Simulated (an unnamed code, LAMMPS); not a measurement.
# Glassy 50SiO2-43CaO-7P2O5 (mol %) (85 atoms): where an added charge goes

Aim: add and remove one electron in glassy 50SiO2-43CaO-7P2O5 (mol %) (85 atoms), with atoms held and relaxed, and read trapping energy and localisation.

Main program and level: unnamed code; Kohn-Sham DFT, LDA, PAW (set soft_2), plane waves.

## Step 1: Starting point

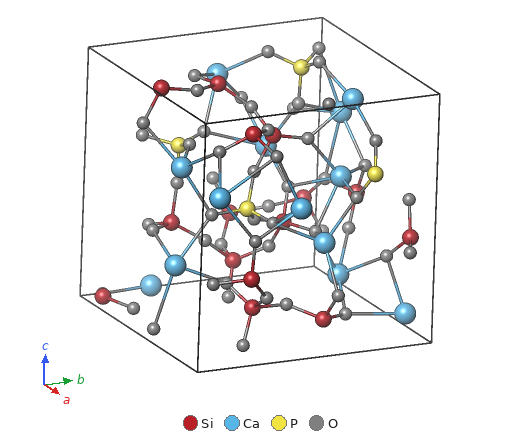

The cell as given, slightly off an axis (silicon red, calcium blue, phosphorus yellow, oxygen grey). Bonds to atoms that aren't drawn are left out.

The cell holds 85 atoms: 15 Si, 13 Ca, 4 P and 53 O. Its edges and angles: a = 10.504 Å, b = 10.504 Å, c = 10.504 Å, α = 90.0°, β = 90.0°, γ = 90.0°. 85 atoms (15 Si, 13 Ca, 4 P, 53 O) placed at random at 2.63 g/cm³, melted at 4000 K for 10 ps at fixed volume with the Morse and Coulomb pair potential with partial charges (Pedone, Malavasi, Menziani, Cormack and Segre, J. Phys. Chem. B 110, 11780 (2006)). Quenched from 4000 K to 300 K at 30 K/ps and fixed volume, held 10 ps at zero pressure.

Limits known from the start: The quench rate of 30 K/ps far exceeds what a furnace or splat quench reaches, so expect more defects and frozen-in strain than in a real sample. The starting topology of bonds comes from the classical model, and needn't be the one that DFT or experiment would give. The Brillouin zone is sampled at Γ only, in a cell whose shortest periodic width is 11 Å.

## Step 2: Single point at the start

A single point comes first, to see the forces before anything moves.

input.yaml

```yaml
crystal:
  lattice:
    - [10.50408, 0.0, 0.0]
    - [0.0, 10.50408, 0.0]
    - [0.0, 0.0, 10.50408]
  atoms:
    - { symbol: Si, position: [0.7559, 0.35195, 0.1434] }
    - { symbol: Si, position: [0.79597, 0.31085, 0.85808] }
    - { symbol: Si, position: [0.18185, 0.00443, 0.05316] }
    - { symbol: Si, position: [0.8417, 0.97622, 0.378] }
    - { symbol: Si, position: [0.83667, 0.61662, 0.09046] }
    - { symbol: Si, position: [0.26086, 0.24701, 0.34601] }
    - { symbol: Si, position: [0.36592, 0.98259, 0.41221] }
    - { symbol: Si, position: [0.12579, 0.87952, 0.3289] }
    - { symbol: Si, position: [0.4804, 0.61365, 0.37326] }
    - { symbol: Si, position: [0.38406, 0.36449, 0.92814] }
    - { symbol: Si, position: [0.45708, 0.08363, 0.9665] }
    - { symbol: Si, position: [0.58288, 0.5049, 0.76528] }
    - { symbol: Si, position: [0.06863, 0.59406, 0.28432] }
    - { symbol: Si, position: [0.3155, 0.48901, 0.18138] }
    - { symbol: Si, position: [0.9628, 0.23796, 0.33436] }
    - { symbol: Ca, position: [0.928, 0.10914, 0.66442] }
    - { symbol: Ca, position: [0.26165, 0.95896, 0.7058] }
    - { symbol: Ca, position: [0.62995, 0.81779, 0.8884] }
    - { symbol: Ca, position: [0.57237, 0.8105, 0.16655] }
    - { symbol: Ca, position: [0.20671, 0.66887, 0.58751] }
    - { symbol: Ca, position: [0.59592, 0.79472, 0.56955] }
    - { symbol: Ca, position: [0.55289, 0.13298, 0.67052] }
    - { symbol: Ca, position: [0.09081, 0.50994, 0.8595] }
    - { symbol: Ca, position: [0.95909, 0.44415, 0.59308] }
    - { symbol: Ca, position: [0.81042, 0.62395, 0.38837] }
    - { symbol: Ca, position: [0.58879, 0.1012, 0.29166] }
    - { symbol: Ca, position: [0.81208, 0.97996, 0.06248] }
    - { symbol: Ca, position: [0.0283, 0.28769, 0.01583] }
    - { symbol: P, position: [0.2333, 0.28198, 0.64365] }
    - { symbol: P, position: [0.92063, 0.77577, 0.68114] }
    - { symbol: P, position: [0.61623, 0.3878, 0.49356] }
    - { symbol: P, position: [0.30278, 0.76083, 0.9214] }
    - { symbol: O, position: [0.58371, 0.42863, 0.62903] }
    - { symbol: O, position: [0.23604, 0.64968, 0.97735] }
    - { symbol: O, position: [0.6975, 0.42416, 0.83099] }
    - { symbol: O, position: [0.32093, 0.36345, 0.27822] }
    - { symbol: O, position: [0.75609, 0.1889, 0.7891] }
    - { symbol: O, position: [0.61678, 0.68303, 0.36765] }
    - { symbol: O, position: [0.02206, 0.54179, 0.41629] }
    - { symbol: O, position: [0.59794, 0.64751, 0.74011] }
    - { symbol: O, position: [0.156, 0.16378, 0.67518] }
    - { symbol: O, position: [0.39166, 0.6012, 0.24946] }
    - { symbol: O, position: [0.981, 0.90584, 0.36768] }
    - { symbol: O, position: [0.43355, 0.77015, 0.98225] }
    - { symbol: O, position: [0.16175, 0.94817, 0.19751] }
    - { symbol: O, position: [0.45118, 0.0137, 0.83239] }
    - { symbol: O, position: [0.3013, 0.75442, 0.77659] }
    - { symbol: O, position: [0.73915, 0.50652, 0.13347] }
    - { symbol: O, position: [0.88447, 0.11476, 0.30446] }
    - { symbol: O, position: [0.44504, 0.91386, 0.3015] }
    - { symbol: O, position: [0.45852, 0.47159, 0.84521] }
    - { symbol: O, position: [0.93045, 0.62911, 0.21238] }
    - { symbol: O, position: [0.84534, 0.73814, 0.56812] }
    - { symbol: O, position: [0.74981, 0.43153, 0.47132] }
    - { symbol: O, position: [0.11542, 0.22442, 0.29566] }
    - { symbol: O, position: [0.76042, 0.75016, 0.07238] }
    - { symbol: O, position: [0.57931, 0.02217, 0.04265] }
    - { symbol: O, position: [0.46548, 0.23353, 0.94177] }
    - { symbol: O, position: [0.05341, 0.0689, 0.01687] }
    - { symbol: O, position: [0.20989, 0.88093, 0.95564] }
    - { symbol: O, position: [0.16052, 0.51503, 0.19393] }
    - { symbol: O, position: [0.40474, 0.66811, 0.48471] }
    - { symbol: O, position: [0.8001, 0.29494, 0.01175] }
    - { symbol: O, position: [0.78875, 0.99247, 0.51204] }
    - { symbol: O, position: [0.34288, 0.12574, 0.35456] }
    - { symbol: O, position: [0.00429, 0.66095, 0.71995] }
    - { symbol: O, position: [0.95398, 0.25374, 0.48165] }
    - { symbol: O, position: [0.73393, 0.93192, 0.27578] }
    - { symbol: O, position: [0.65533, 0.29026, 0.21805] }
    - { symbol: O, position: [0.89748, 0.3392, 0.22657] }
    - { symbol: O, position: [0.2239, 0.91848, 0.43097] }
    - { symbol: O, position: [0.93738, 0.34185, 0.8074] }
    - { symbol: O, position: [0.02038, 0.87828, 0.65594] }
    - { symbol: O, position: [0.82454, 0.82269, 0.77944] }
    - { symbol: O, position: [0.52426, 0.46589, 0.41453] }
    - { symbol: O, position: [0.60197, 0.24333, 0.48225] }
    - { symbol: O, position: [0.36497, 0.25989, 0.69073] }
    - { symbol: O, position: [0.43828, 0.97886, 0.54308] }
    - { symbol: O, position: [0.1318, 0.72814, 0.31465] }
    - { symbol: O, position: [0.23981, 0.27662, 0.49565] }
    - { symbol: O, position: [0.32035, 0.06599, 0.04031] }
    - { symbol: O, position: [0.38929, 0.43581, 0.06382] }
    - { symbol: O, position: [0.23658, 0.3377, 0.91824] }
    - { symbol: O, position: [0.92734, 0.56274, 0.98957] }
    - { symbol: O, position: [0.17677, 0.41652, 0.66561] }
kpoints:
  mp_grid: { grid: [1, 1, 1] }
hamiltonian:
  xc: lda
scf:
  occupations: { method: fixed }
output:
  forces: true
```

Run with:

```sh
$ dft run input.yaml --threads 4 --pin off --max-ram 8192MiB --backend cpu --events-out ev --progress --plain --runs-dir out
```

Numbers of over 12 decimals in the logs are rounded to 6 here.

Output:

```text
Engine: dft, aarch64-unknown-linux-gnu
Pseudopotentials: kind: paw
Pseudopotential: Si, paw, valence charge 4, recommended cutoff 420 eV (normal), Si.paw
Pseudopotential: Ca, paw, valence charge 10, recommended cutoff 420 eV (normal), Ca.paw
Pseudopotential: P, paw, valence charge 5, recommended cutoff 420 eV (normal), P.paw
Pseudopotential: O, paw, valence charge 6, recommended cutoff 420 eV (normal), O.paw
[... 3 lines on functional and potentials left out ...]
Crystal: 85 atoms, lattice volume = 1158.975 Å³
Basis set: ecut = 420 eV, 22743 PW (Γ)
Bands: 349, of which v1, the nominal top of the filled ones, is band 264 counted from 1 (263 counted from 0)
Symmetry: 1 space group operations
Space group: P1 (ITA 1), of the structure as read, at distance tolerance 1.1e-4 Å
k-points: 1
[... 13 lines on functional and potentials left out ...]
Initial density: superposition of atomic densities (neutral atoms: chi_scale 0, normalization atom), corrected by the library's trained network
Initial wavefunctions: pseudopotential atomic-orbital guess
Functional: x = slater, c = lda
SCF iter   1: F=—  HF=-64609.519595 eV  |F-HF|=—  |Δ(HF+E_count)|=         —  Δρ=1.38e-2  dr2=2.06e0  ethr=1.77e-3  ⟨swp⟩=10.0  Hψ=1225  notcnv=0  defer=83
preconditioner: auto → Resta (q_TF=auto, 2.393 Å⁻¹)  ε∞=3.3  [insulator: Δε(μ)=2.815 eV  Ē_g=16.235 eV  n_scr=256 (ndim 8)  ℏωp=24.4 eV  f_vac=0.102  ε∞_Penn≈3.3]
SCF iter   2: F=—  HF=-64608.967598 eV  |F-HF|=—  |Δ(HF+E_count)|=   5.52e-1  Δρ=4.51e-3  dr2=1.06e-1  ethr=3.90e-4  ⟨swp⟩=3.0  Hψ=529  notcnv=0  defer=83
SCF iter   3: F=—  HF=-64608.938031 eV  |F-HF|=—  |Δ(HF+E_count)|=   2.96e-2  Δρ=1.91e-3  dr2=3.52e-2  ethr=2.01e-5  ⟨swp⟩=4.0  Hψ=509  notcnv=0  defer=78
automatic band count: iteration 3 solves 344 bands in place of 349: the levels show a gap, and the empty bands left out lie too high to hold charge; the band table lists the bands solved (type scf.n_extra_bands for more)
SCF iter   4: F=—  HF=-64608.932639 eV  |F-HF|=—  |Δ(HF+E_count)|=   5.39e-3  Δρ=1.26e-3  dr2=1.54e-2  ethr=6.66e-6  ⟨swp⟩=3.0  Hψ=443  notcnv=0  defer=78
SCF iter   5: F=—  HF=-64608.928675 eV  |F-HF|=—  |Δ(HF+E_count)|=   3.96e-3  Δρ=3.01e-4  dr2=9.73e-4  ethr=2.92e-6  ⟨swp⟩=2.0  Hψ=430  notcnv=0  defer=78
SCF iter   6: F=—  HF=-64608.928613 eV  |F-HF|=—  |Δ(HF+E_count)|=   6.27e-5  Δρ=1.06e-4  dr2=1.24e-4  ethr=1.84e-7  ⟨swp⟩=2.0  Hψ=431  notcnv=0  defer=78
SCF iter   7: F=—  HF=-64608.928603 eV  |F-HF|=—  |Δ(HF+E_count)|=   9.30e-6  Δρ=3.90e-5  dr2=1.57e-5  ethr=2.36e-8  ⟨swp⟩=2.0  Hψ=501  notcnv=0  defer=78
SCF iter   8: F=—  HF=-64608.930452 eV  |F-HF|=—  |Δ(HF+E_count)|=   1.85e-3  Δρ=1.31e-5  dr2=2.09e-6  ethr=2.97e-9  ⟨swp⟩=3.0  Hψ=550  notcnv=0  defer=78
SCF iter   9: F=—  HF=-64608.930452 eV  |F-HF|=—  |Δ(HF+E_count)|=   2.75e-7  Δρ=6.65e-6  dr2=4.58e-7  ethr=3.95e-10  ⟨swp⟩=3.0  Hψ=513  notcnv=0  defer=78
SCF iter  10: F=-64608.930452 eV  HF=-64608.930452 eV  |F-HF|=1.76e-8  |Δ(HF+E_count)|=   2.80e-9  Δρ=1.86e-6  dr2=4.64e-8  ethr=1.89e-11  ⟨swp⟩=3.0  Hψ=1149  notcnv=0
SCF 1 converged in 10 iterations: F = -64608.930452 eV  dr2 = 4.64e-8
  greatest PAW one-centre occupation: 0.996 electrons in one spin orbital (limit 2), on the Ca atom at site 24 (counted from 0), in its partial waves of l = 0
SCF converged after 10 iterations
Free energy (F): -64608.930452 eV
Harris-Foulkes:  -64608.930452 eV  (|F-HF|=1.76e-8)
Internal energy: -64608.930452 eV  (E = F + TS)
E sigma→0 (E₀):  -64608.930452 eV
Fermi energy:    4.489400 eV
--- Per-component energies (eV) ---
  E_band       = -3248.027699
  E_kinetic    = 13991.240393
  E_local      = -34699.776588  (includes V_loc(G=0)·N_el)
  E_nonlocal   = 4038.998262
  E_hartree    = 12259.760998
  E_xc         = -6710.289821
  E_vxc        = -8159.184597  (∫ρ·V_xc dr)
  E_paw        = -27909.768600  (= ΣΔE_a)
  E_vpaw       = -2938.961387  (= ΣTr[D̂ρ^β])
  E_aug_tail   = 0.137258  (compensation charges beyond the density's cutoff)
  E_ewald      = -25589.784716
  E_core_change = 10.552361  (= ΣΔE_core)
  E_smearing   = -0.000000  (= −TS)
  E_closure    = -0.000000  (closes the sum)
  Σ components = -64608.930452   (vs F -64608.930452, Δ=0.00e0)
--- Forces (eV/Å), atoms counted from 1 ---
  atom   1  Si     3.70153267     3.45001145     1.54044377
  atom   2  Si    -0.40833262     2.78474788    -0.58577395
  atom   3  Si     1.21258365    -2.66956522     0.75640557
  atom   4  Si     1.81043745     1.17544552    -2.77072098
  atom   5  Si     0.56391296    -0.17009345    -0.66002015
  atom   6  Si    -3.25085044     1.97921263     1.91209796
  atom   7  Si    -0.03798802    -1.05002953    -2.51069372
  atom   8  Si    -2.48767406    -0.62327969    -3.16486102
  atom   9  Si     1.34554109    -2.22956191     0.35021658
  atom  10  Si    -0.42010462    -0.02343268     0.20313864
  atom  11  Si    -0.46436431    -0.30852961     0.49863103
  atom  12  Si     0.32483362    -3.00512162    -0.02540022
  atom  13  Si    -1.72679643     0.49317378    -1.25552635
  atom  14  Si    -0.84072744    -1.83448623     0.84541257
[...]
atom  84  O      1.63905455    -1.16031535    -2.48564124
  atom  85  O     -0.92073589     0.51577710     0.36641792
  max |Σ_I F_I| component: 7.18e-5 eV/Å
```

Run time: 18 s. Hardware: 4 threads of Arm Neoverse N1, shared host; peak memory 1.2 GiB; 68 s of CPU time.

The r.m.s. force at the start is 1.3 eV/Å.

## Step 3: Relaxation

With the cell held, the atoms are moved downhill towards a nearby minimum.

input.yaml

```yaml
crystal:
  lattice:
    - [10.50408, 0.0, 0.0]
    - [0.0, 10.50408, 0.0]
    - [0.0, 0.0, 10.50408]
  atoms:
    [... the 85 atom lines of step 2 ...]
kpoints:
  mp_grid: { grid: [1, 1, 1] }
hamiltonian:
  xc: lda
scf:
  occupations: { method: fixed }
output:
  forces: true
relax:
  f_tol: 0.05
  max_steps: 120
```

Output:

```text
[...]
Crystal: 85 atoms, lattice volume = 1158.975 Å³
Basis set: ecut = 420 eV, 22743 PW (Γ)
Bands: 349, of which v1, the nominal top of the filled ones, is band 264 counted from 1 (263 counted from 0)
Symmetry: 1 space group operations
[...]
k-points: 1
[...]
SCF iter   1: F=—  HF=-64609.519591 eV  |F-HF|=—  |Δ(HF+E_count)|=         —  Δρ=1.38e-2  dr2=2.06e0  ethr=1.77e-3  ⟨swp⟩=10.0  Hψ=1225  notcnv=0  defer=83
[...]
SCF iter   7: F=-64608.930446 eV  HF=-64608.930451 eV  |F-HF|=4.28e-6  |Δ(HF+E_count)|=   7.93e-6  Δρ=3.74e-5  dr2=1.46e-5  ethr=1.18e-8  ⟨swp⟩=3.0  Hψ=1177  notcnv=0
SCF 1 converged in 7 iterations: F = -64608.930446 eV  dr2 = 1.46e-5
[...]
relax step   1: F+E_penalty+E_count = -64608.93044623 eV  Δ(F+E_penalty+E_count) = +0.000e0 eV  max|allowed force component| = 4.120e0 eV/Å  Δτ_max = 0.0000 Å  (7 SCF iters, dr2 threshold 6.25e-5 eV, accepted)
[... from here on, the SCF cycles and remarks between the steps are left out ...]
relax step   2: F+E_penalty+E_count = -64613.07390020 eV  Δ(F+E_penalty+E_count) = -4.143e0 eV  max|allowed force component| = 2.206e0 eV/Å  Δτ_max = 0.1949 Å  (7 SCF iters, dr2 threshold 1.00e-4 eV, accepted)
relax step   3: F+E_penalty+E_count = -64615.08737035 eV  Δ(F+E_penalty+E_count) = -2.013e0 eV  max|allowed force component| = 9.633e-1 eV/Å  Δτ_max = 0.1946 Å  (7 SCF iters, dr2 threshold 1.00e-4 eV, accepted)
relax step   4: F+E_penalty+E_count = -64615.90047461 eV  Δ(F+E_penalty+E_count) = -8.131e-1 eV  max|allowed force component| = 6.422e-1 eV/Å  Δτ_max = 0.2000 Å  (7 SCF iters, dr2 threshold 1.00e-4 eV, accepted)
relax step   5: F+E_penalty+E_count = -64616.38064588 eV  Δ(F+E_penalty+E_count) = -4.802e-1 eV  max|allowed force component| = 4.806e-1 eV/Å  Δτ_max = 0.1951 Å  (7 SCF iters, dr2 threshold 7.87e-5 eV, accepted)
relax step   6: F+E_penalty+E_count = -64616.59057816 eV  Δ(F+E_penalty+E_count) = -2.099e-1 eV  max|allowed force component| = 4.689e-1 eV/Å  Δτ_max = 0.1945 Å  (7 SCF iters, dr2 threshold 1.00e-4 eV, accepted)
relax step   7: F+E_penalty+E_count = -64616.80515690 eV  Δ(F+E_penalty+E_count) = -2.146e-1 eV  max|allowed force component| = 3.085e-1 eV/Å  Δτ_max = 0.2000 Å  (6 SCF iters, dr2 threshold 1.00e-4 eV, accepted)
relax step   8: F+E_penalty+E_count = -64616.98115559 eV  Δ(F+E_penalty+E_count) = -1.760e-1 eV  max|allowed force component| = 3.101e-1 eV/Å  Δτ_max = 0.1964 Å  (7 SCF iters, dr2 threshold 4.12e-5 eV, accepted)
relax step   9: F+E_penalty+E_count = -64617.09149616 eV  Δ(F+E_penalty+E_count) = -1.103e-1 eV  max|allowed force component| = 4.251e-1 eV/Å  Δτ_max = 0.1955 Å  (7 SCF iters, dr2 threshold 4.16e-5 eV, accepted)
relax step  10: F+E_penalty+E_count = -64617.18814880 eV  Δ(F+E_penalty+E_count) = -9.665e-2 eV  max|allowed force component| = 3.020e-1 eV/Å  Δτ_max = 0.1973 Å  (6 SCF iters, dr2 threshold 1.00e-4 eV, accepted)
relax step  11: F+E_penalty+E_count = -64617.29981064 eV  Δ(F+E_penalty+E_count) = -1.117e-1 eV  max|allowed force component| = 1.247e-1 eV/Å  Δτ_max = 0.2000 Å  (7 SCF iters, dr2 threshold 4.60e-5 eV, accepted)
relax step  12: F+E_penalty+E_count = -64617.30059927 eV  Δ(F+E_penalty+E_count) = -7.886e-4 eV  max|allowed force component| = 2.290e-1 eV/Å  Δτ_max = 0.1250 Å  (7 SCF iters, dr2 threshold 2.65e-6 eV, accepted)
relax step  13: F+E_penalty+E_count = -64617.32491726 eV  Δ(F+E_penalty+E_count) = -2.432e-2 eV  max|allowed force component| = 1.415e-1 eV/Å  Δτ_max = 0.2000 Å  (7 SCF iters, dr2 threshold 8.94e-6 eV, accepted)
relax step  14: F+E_penalty+E_count = -64617.33763418 eV  Δ(F+E_penalty+E_count) = -1.272e-2 eV  max|allowed force component| = 1.427e-1 eV/Å  Δτ_max = 0.0443 Å  (7 SCF iters, dr2 threshold 7.65e-6 eV, accepted)
relax step  15: F+E_penalty+E_count = -64617.32137569 eV  Δ(F+E_penalty+E_count) = +1.626e-2 eV  max|allowed force component| = 5.110e-1 eV/Å  Δτ_max = 0.0979 Å  (7 SCF iters, dr2 threshold 7.78e-6 eV, rejected (line search))
relax step  16: F+E_penalty+E_count = -64617.35073670 eV  Δ(F+E_penalty+E_count) = -1.310e-2 eV  max|allowed force component| = 6.643e-2 eV/Å  Δτ_max = 0.0409 Å  (9 SCF iters, accepted)
relax step  17: F+E_penalty+E_count = -64617.35863922 eV  Δ(F+E_penalty+E_count) = -7.903e-3 eV  max|allowed force component| = 9.164e-2 eV/Å  Δτ_max = 0.1000 Å  (9 SCF iters, accepted)
relax step  18: F+E_penalty+E_count = -64617.36132618 eV  Δ(F+E_penalty+E_count) = -2.687e-3 eV  max|allowed force component| = 2.970e-2 eV/Å  Δτ_max = 0.0337 Å  (8 SCF iters, accepted)
SCF converged after 8 iterations
Free energy (F): -64617.361326 eV
[...]
Internal energy: -64617.361326 eV  (E = F + TS)
E sigma→0 (E₀):  -64617.361326 eV
Fermi energy:    4.056342 eV
[...]
Σ components = -64617.361326   (vs F -64617.361326, Δ=0.00e0)
--- Forces (eV/Å), atoms counted from 1 ---
  atom   1  Si     0.01260774    -0.00524713     0.00674431
  atom   2  Si    -0.00429452     0.00942104     0.01286553
  atom   3  Si     0.00039723     0.00768982    -0.00027109
  atom   4  Si     0.00162138     0.02047024    -0.00776030
[...]
atom  85  O      0.00902178    -0.01919045    -0.00775158
  max |Σ_I F_I| component: 5.46e-5 eV/Å
--- Relaxed structure (18 steps of the walk, 17 accepted, 0 SCFs on fresh bases) ---
  F+E_penalty+E_count = -64617.36132618 eV   max|allowed force component| = 2.970e-2 eV/Å
  atoms:
    - { symbol: Si, position: [0.792347, 0.342512, 0.144780] }
    - { symbol: Si, position: [0.800333, 0.310426, 0.844151] }
    - { symbol: Si, position: [0.186725, -0.00135199, 0.059326] }
    - { symbol: Si, position: [0.845143, 0.969648, 0.348833] }
[...]
- { symbol: O, position: [0.157490, 0.405594, 0.673815] }
```

Wall time 4.2 min (4 threads); peak memory 1.2 GiB.

The relaxation converged after 18 steps, 8.43 eV below its start, with a largest force component of 0.030 eV/Å.

(Continued in part 2 of 3.)

[Logs are printed without paths, hosts, clocks, repeated set-up lines and the standing remarks that a program may print on its own settings, such as how far it seeks lower states.]

[Hosts, paths, dates, database ids (printed as entryN), source tags and the programs' standing remarks are cut or masked in the printed files.]
